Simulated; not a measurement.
# GeSe monolayer: valence photoemission at four photon energies

GeSe monolayer, a = 3.820 Å and b = 4.380 Å in the plane. A PBEsol calculation by the program (a plane-wave cutoff of 420 eV and 8 × 6 × 1 k-points). Each shell's density of states is weighted with its atomic cross section and its angular factor (linearly polarised light, analyser at 30°) and broadened (Gaussian of 0.6 eV, Lorentzian of 0.2 eV growing by 0.05 eV per eV of depth). Atoms further below the surface count less.

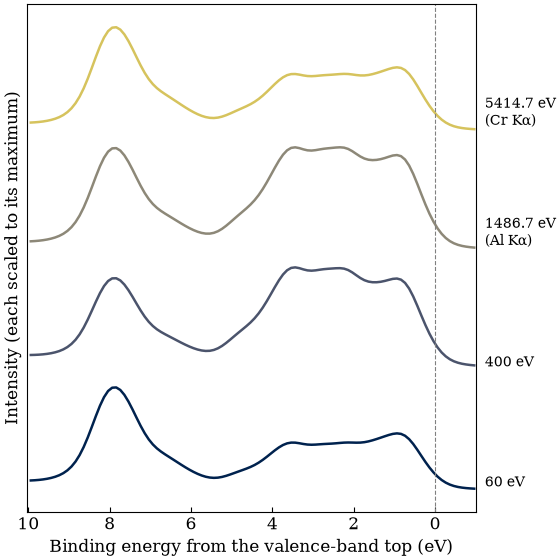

Shares of the plotted intensity:

| photon energy | Se 4p (%) | Ge 4s (%) | Ge 4p (%) | Se 4s (%) |
| --- | --- | --- | --- | --- |
| 60 eV | 33 | 46 | 6 | 11 |
| 400 eV | 52 | 21 | 12 | 6 |
| 1486.7 eV (Al Kα) | 54 | 25 | 11 | 7 |
| 5414.7 eV (Cr Kα) | 39 | 42 | 7 | 12 |

Se 4p gives 33 % of the plotted intensity at 60 eV and 39 % at 5414.7 eV. Other strong lines lie outside the plot: Se 4s at 12.9 eV and Ge 3d at 24.4 eV. Measured levels of such inner shells lie deeper. With the lifetime broadening chosen here, their tails reach into the plot and count in the shares.

Measured spectra hold satellites and a background too, and their peaks are shifted by self-energy effects.

Run time: 14 s on 4 threads of Arm Neoverse V2, shared host (SCF, states at listed k-points and DOS, PBEsol, GeSe, 4 atoms, k-mesh 8×6×1, cutoff 420 eV).
